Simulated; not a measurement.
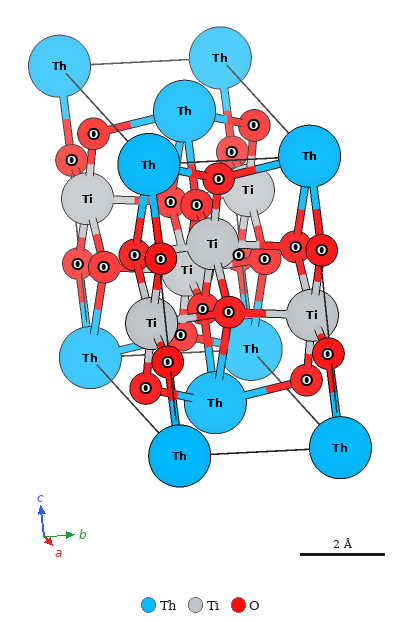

The structure as given in the input (ball-and-stick view of the cell 2 times as large as that of the calculation, set on its symmetry axes, seen slightly off an axis).

## ThTi₂O₆: single-point calculation

System: ThTi₂O₆ (9 atoms in the cell).
Method: DFT PBE, scalar-relativistic, plane waves, PAW, no spin polarisation.

The structure derives from an entry of the Crystallography Open Database. Figures and captions count atoms from 1; the log counts them from 0 in places.

**Log**
```
Engine: dft, aarch64-unknown-linux-gnu
Pseudopotentials: kind: paw
Pseudopotential: Th, paw, valence charge 12, recommended cutoff 420 eV (normal), Th.paw
Pseudopotential: Ti, paw, valence charge 12, recommended cutoff 420 eV (normal), Ti.paw
Pseudopotential: O, paw, valence charge 6, recommended cutoff 420 eV (normal), O.paw
Functional definition: PBE
  parameter kappa = 0.804
  parameter beta = 0.06672455060314922
  exchange = pbe_x(kappa = kappa, mu = beta*pi^2/3)
  correlation = pbe_c(beta = beta)
Crystal: 9 atoms, lattice volume = 126.798 Å³
Basis set: ecut = 420 eV, 2481 PW (Γ), exchange–correlation on 80×80×100 points (8 copies of the dense FFT grid, shifted against one another)
Bands: 45, of which v1, the nominal top of the filled ones, is band 36 counted from 1 (35 counted from 0)
Symmetry: 4 space group operations
Space group: C2/m (ITA 12), of the structure as read, at distance tolerance 5.0e-5 Å
k-points: 47 of 144
Non-local potential: Th, projectors of the file, l = 0: 3, l = 1: 2, l = 2: 2, l = 3: 3
Non-local potential: Ti, projectors of the file, l = 0: 3, l = 1: 2, l = 2: 3, l = 3: 1
Non-local potential: O, projectors of the file, l = 0: 2, l = 1: 2, l = 2: 1
PAW form: soft (Blöchl's): semilocal exchange-correlation on the pseudo side does not see the compensation charge
PAW one-centre angular grid: Th, 590 points (default); XC on 64 Gauss nodes
PAW one-centre angular grid: Ti, 590 points (default); XC on 64 Gauss nodes
PAW one-centre angular grid: O, 110 points (default); XC on 64 Gauss nodes
Initial density: superposition of atomic densities (neutral atoms: chi_scale 0, normalization atom), corrected by the library's trained network
Initial wavefunctions: pseudopotential atomic-orbital guess
Functional: x = pbe(κ = 0.804, μ = 0.2195149727645171), c = pbe(β = 0.06672455060314922)
SCF iter   1: F=—  HF=-21652.141849 eV  |F-HF|=—  |Δ(HF+E_count)|=         —  Δρ=2.41e-3  dr2=3.09e-3  ethr=1.77e-3  ⟨swp⟩=5.1  Hψ=8149  notcnv=0
preconditioner: auto → Resta (q_TF=auto, 2.483 Å⁻¹)  ε∞=6.3  [insulator: Δε(μ)=2.908 eV  Ē_g=10.487 eV  σ=0.050 eV  W_gap=1.00  n_scr=32 (ndim 8)  ℏωp=24.2 eV  f_vac=0.091  D(μ)=0.00/eV (n_scr^D=0)  ε∞_Penn≈6.3]
SCF iter   2: F=—  HF=-21652.144747 eV  |F-HF|=—  |Δ(HF+E_count)|=   2.90e-3  Δρ=1.31e-3  dr2=6.65e-4  ethr=4.29e-6  ⟨swp⟩=2.1  Hψ=4230  notcnv=0  defer=28
SCF iter   3: F=—  HF=-21652.146070 eV  |F-HF|=—  |Δ(HF+E_count)|=   1.32e-3  Δρ=5.86e-4  dr2=3.20e-4  ethr=9.23e-7  ⟨swp⟩=2.0  Hψ=3240  notcnv=0
automatic band count: iteration 3 solves 42 bands in place of 45: the levels show a gap, and the empty bands left out lie too high to hold charge; the band table lists the bands solved (type scf.n_extra_bands for more)
SCF iter   4: F=—  HF=-21652.146150 eV  |F-HF|=—  |Δ(HF+E_count)|=   7.98e-5  Δρ=1.74e-4  dr2=3.49e-5  ethr=4.44e-7  ⟨swp⟩=2.0  Hψ=2826  notcnv=0
SCF iter   5: F=—  HF=-21652.146191 eV  |F-HF|=—  |Δ(HF+E_count)|=   4.10e-5  Δρ=7.30e-5  dr2=7.95e-6  ethr=4.85e-8  ⟨swp⟩=2.0  Hψ=2929  notcnv=0
SCF iter   6: F=—  HF=-21652.146195 eV  |F-HF|=—  |Δ(HF+E_count)|=   4.43e-6  Δρ=4.40e-5  dr2=3.18e-6  ethr=1.10e-8  ⟨swp⟩=2.0  Hψ=2840  notcnv=0
SCF iter   7: F=—  HF=-21652.146197 eV  |F-HF|=—  |Δ(HF+E_count)|=   1.22e-6  Δρ=1.35e-5  dr2=3.04e-7  ethr=4.42e-9  ⟨swp⟩=2.0  Hψ=2755  notcnv=0
SCF iter   8: F=-21652.146197 eV  HF=-21652.146197 eV  |F-HF|=1.36e-8  |Δ(HF+E_count)|=   3.24e-7  Δρ=4.40e-6  dr2=3.17e-8  ethr=1.39e-10  ⟨swp⟩=7.0  Hψ=8341  notcnv=0
SCF 1 converged in 8 iterations: F = -21652.146197 eV  dr2 = 3.17e-8
  greatest PAW one-centre occupation: 0.999 electrons in one spin orbital (limit 2), on the Ti atom at site 2 (counted from 0), in its partial waves of l = 0
```

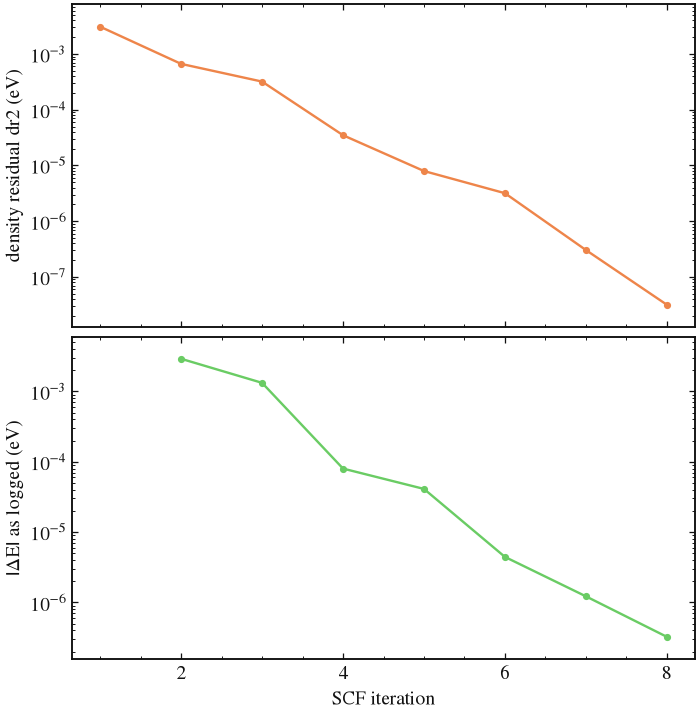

Convergence of the self-consistent field: density residual dr2 and size of the energy change against the SCF iteration. The residual falls at every step.

```
SCF converged after 8 iterations
Free energy (F): -21652.146197 eV
Harris-Foulkes:  -21652.146197 eV  (|F-HF|=1.36e-8)
Internal energy: -21652.146197 eV  (E = F + TS)
E sigma→0 (E₀):  -21652.146197 eV
Fermi energy:    8.731477 eV
--- Per-component energies (eV) ---
  E_band       = -517.689265
  E_kinetic    = 1809.510841
  E_local      = -5167.841168  (includes V_loc(G=0)·N_el)
  E_nonlocal   = 449.701628
  E_hartree    = 1984.107149
  E_xc         = -1026.516239
  E_vxc        = -985.791824  (∫ρ·V_xc dr)
  E_paw        = -15084.640181  (= ΣΔE_a)
  E_vpaw       = -591.494796  (= ΣTr[D̂ρ^β])
  E_aug_tail   = 0.014812  (compensation charges beyond the density's cutoff)
  E_ewald      = -4616.483038
  E_smearing   = -0.000000  (= −TS)
  E_closure    = -0.000000  (closes the sum)
  Σ components = -21652.146197   (vs F -21652.146197, Δ=0.00e0)
--- Forces (eV/Å), atoms counted from 1 ---
  atom   1  Th     0.00000000     0.00000000    -0.00000000
  atom   2  Ti     1.02432415     0.00000000     0.07642555
  atom   3  Ti    -1.02432415     0.00000000    -0.07642555
  atom   4  O     -1.27627278     0.00000000     0.25518015
  atom   5  O      1.27627278    -0.00000000    -0.25518015
  atom   6  O      0.48536984    -0.00000000    -0.65523834
  atom   7  O     -0.48536984     0.00000000     0.65523834
  atom   8  O     -0.99927916    -0.00000000    -0.29187565
  atom   9  O      0.99927916     0.00000000     0.29187565
  max |Σ_I F_I| component: 3.33e-16 eV/Å
--- Stress (GPa, compression-positive) ---
      -12.605301       0.000000       1.782723
        0.000000     -11.727121      -0.000000
        1.782722      -0.000000      -9.162229
  P = ⅓ Tr σ = -11.1649 GPa (-111.649 kbar)
--- Band table (eV; the first three rows and the last of 47) ---
  k-point 0: bands = ["-48.9812", "-48.9605", "-30.0032", "-25.3106", "-25.2279", "-25.2219", "-25.1826", "-25.1483", "-25.1451", "-10.0110", "-9.6263", "-9.5183", "-8.8463", "-8.6646", "-8.5931", "-7.7827", "-6.5521", "-6.3932", "3.5790", "3.7354", "4.0076", "4.2713", "4.4990", "4.6633", "4.8375", "4.8667", "5.6127", "5.7020", "5.7993", "6.1296", "6.3912", "6.6188", "6.6502", "6.6517", "6.8416", "7.2079", "10.3388", "10.4332", "10.7642", "10.7910", "10.8630", "11.1466"]
  k-point 1: bands = ["-48.9812", "-48.9605", "-30.0033", "-25.3106", "-25.2279", "-25.2214", "-25.1826", "-25.1483", "-25.1450", "-10.1134", "-9.7838", "-9.1609", "-8.9061", "-8.6580", "-8.5574", "-7.7825", "-6.6659", "-6.3823", "3.6473", "3.9226", "4.0670", "4.0816", "4.5658", "4.7039", "4.8015", "5.0164", "5.5031", "5.7058", "5.7424", "6.1625", "6.2807", "6.5022", "6.6639", "6.7666", "6.8262", "6.9309", "10.2780", "10.5083", "10.7440", "10.8599", "10.8765", "11.1458"]
  k-point 2: bands = ["-48.9812", "-48.9605", "-30.0034", "-25.3107", "-25.2279", "-25.2208", "-25.1826", "-25.1483", "-25.1450", "-10.2216", "-9.7588", "-9.0740", "-8.8979", "-8.6535", "-8.4703", "-7.7823", "-6.8219", "-6.3522", "3.5775", "4.1298", "4.1541", "4.2631", "4.5534", "4.5570", "4.8399", "5.1484", "5.3420", "5.6790", "5.8251", "6.0232", "6.3451", "6.3724", "6.4091", "6.7124", "6.8496", "6.9491", "10.2426", "10.5566", "10.7434", "10.8576", "10.9359", "11.1433"]
  k-point 46: bands = ["-48.9723", "-48.9694", "-30.0028", "-25.2962", "-25.2609", "-25.1902", "-25.1796", "-25.1698", "-25.1408", "-10.1308", "-9.7454", "-9.2604", "-8.8132", "-8.6918", "-8.4641", "-7.7869", "-6.8136", "-6.3448", "3.5600", "3.9927", "4.0809", "4.3235", "4.6032", "4.9422", "5.0232", "5.4283", "5.5691", "5.6229", "5.8003", "5.8049", "6.0894", "6.2959", "6.3867", "6.6347", "6.8103", "6.8956", "10.2188", "10.2820", "10.8487", "10.8640", "10.9019", "11.1484"]
```

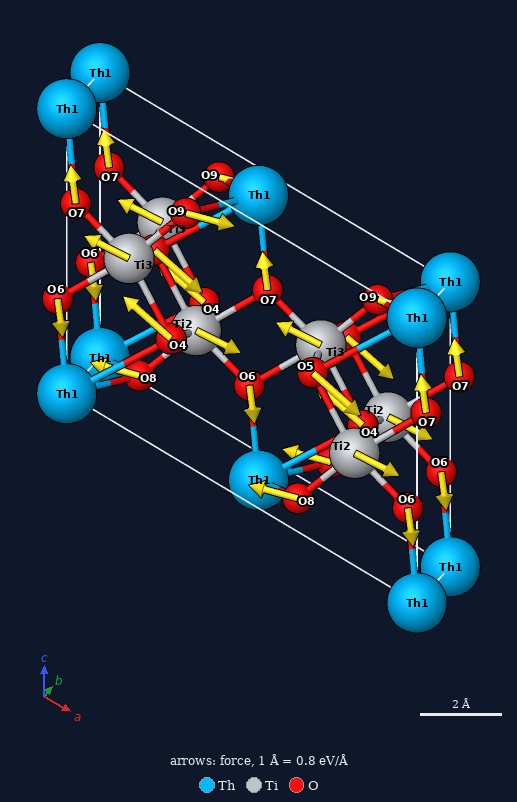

Forces on the atoms as yellow arrows (ball-and-stick view of the cell 2 times as large as that of the calculation, set on its symmetry axes, seen slightly off an axis; atoms are numbered from 1 in the order of the input). The largest act on O4, O5 (1.30 eV/Å); O8, O9 (1.04 eV/Å); Ti2, Ti3 (1.03 eV/Å); O6, O7 (0.82 eV/Å). The geometry is not a stationary point of this energy.

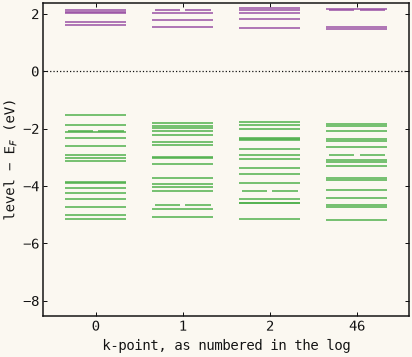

Kohn–Sham levels near the Fermi level (dotted) at the few k-points that the log prints; levels within 0.02 eV of each other stand side by side. Among these points the highest filled and lowest empty levels are 3.01 eV apart; the gap on the full mesh, 2.92 eV, has an edge at a point that isn't printed.

This output came from the following input.

**Input**
```yaml
crystal:
  lattice:
    - [5.0625946692, -1.9710203639, 0.0]
    - [5.0625946692, 1.9710203639, 0.0]
    - [-3.4986848504, 0.0, 6.3535820815]
  atoms:
    - { symbol: Th, position: [0.0, 0.0, 0.0] }
    - { symbol: Ti, position: [0.822, 0.822, 0.3945] }
    - { symbol: Ti, position: [0.178, 0.178, 0.6055] }
    - { symbol: O, position: [0.298, 0.298, 0.411] }
    - { symbol: O, position: [0.702, 0.702, 0.589] }
    - { symbol: O, position: [0.974, 0.974, 0.314] }
    - { symbol: O, position: [0.026, 0.026, 0.686] }
    - { symbol: O, position: [0.66, 0.66, 0.117] }
    - { symbol: O, position: [0.34, 0.34, 0.883] }
basis:
  ecutwfc: 420
  ecutrho_ratio: 4
kpoints:
  mp_grid: { grid: [6, 6, 4] }
hamiltonian:
  xc: pbe
scf:
  occupations: { method: gaussian, width: 0.05 }
output:
  forces: true
  stress: true
  eigenvalues: true
```

Launched with:
```bash
dft run input.yaml --threads 8 --pin off --max-ram 12288MiB --backend cpu --events-out ev --progress --plain --runs-dir out
```

**Key numbers**

| quantity | value |
| --- | --- |
| outcome | converged |
| space group (tolerance 0.01 Å) | C2/m (12) |
| electrons treated | 72 |
| free energy | −21652.1462 eV |
| Fermi energy | 8.731 eV |
| gap on the k-point mesh | 2.92 eV |
| pressure | −11.16 GPa |
| largest force (length of the vector) | 1.302 eV/Å |
| hardware | 8 threads of an Arm (aarch64) CPU, shared host |
| wall time | 1.9 s (CPU time 14 s) |
| peak memory | 0.73 GiB |

Spin–orbit coupling is left out, which matters for Th. The cell is under a tension of 11.2 GPa at this level, so it is not at its equilibrium volume.
